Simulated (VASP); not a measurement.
# Structure of EuCr₂As₂

EuCr₂As₂ (space group I4/mmm, No. 139), with a = 3.610 Å and c = 12.875 Å. This is the relaxed structure, by LDA in VASP.

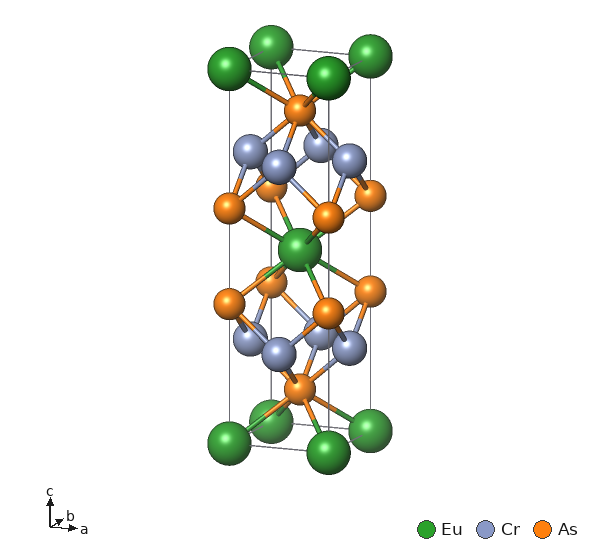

An atom on a face belongs half to this cell, one on an edge a quarter and one at a corner an eighth, since the neighbouring cells share it. That gives:

| element | place | drawn | share of each | atoms |
| --- | --- | --- | --- | --- |
| Eu | at a corner | 8 | 1/8 | 1 |
| Eu | inside | 1 | 1 | 1 |
| Cr | on a face | 8 | 1/2 | 4 |
| As | on an edge | 8 | 1/4 | 2 |
| As | inside | 2 | 1 | 2 |

So the cell holds 2 Eu, 4 Cr and 4 As, which is two formula units of EuCr₂As₂.

Its volume is 167.84 Å³ and the atoms in it weigh 811.60 u, so the density is 811.60 × 1.6605 / 167.84 = 8.03 g/cm³.

Cost of the run (VASP, cell relaxation, LDA, spin-polarised, EuCr2As2, 5 atoms, k-mesh 8×8×8, cutoff 450 eV): 6.1 min of wall time on 8 MPI ranks of Intel Xeon 6975P-C (Granite Rapids), shared host.
